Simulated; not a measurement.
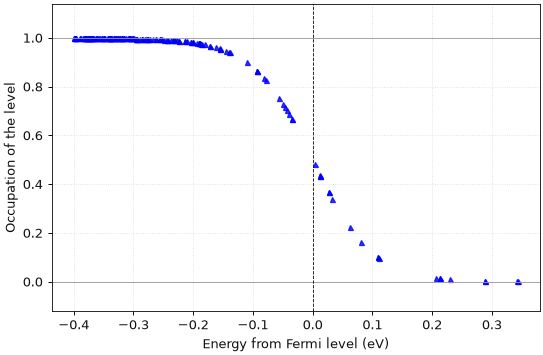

Occupations of the one-electron levels of the k mesh against their energy, from a run on YbIr$_{2}$, space group Fd-3m, 6 atoms in the cell, with the program.

**Which smearing scheme was used (Fermi-Dirac, Gaussian, Methfessel-Paxton or cold), and about what width?**

Fermi-Dirac smearing with a width of 0.05 eV. The occupations stay between 0 and 1 and have long exponential tails; the slope at the Fermi level is 1/(4 × width).

Cost: the run behind this (6 atoms in its input) took 43 s of wall time on one thread of Arm Neoverse V2. The host was shared with other jobs. The program was a development build.
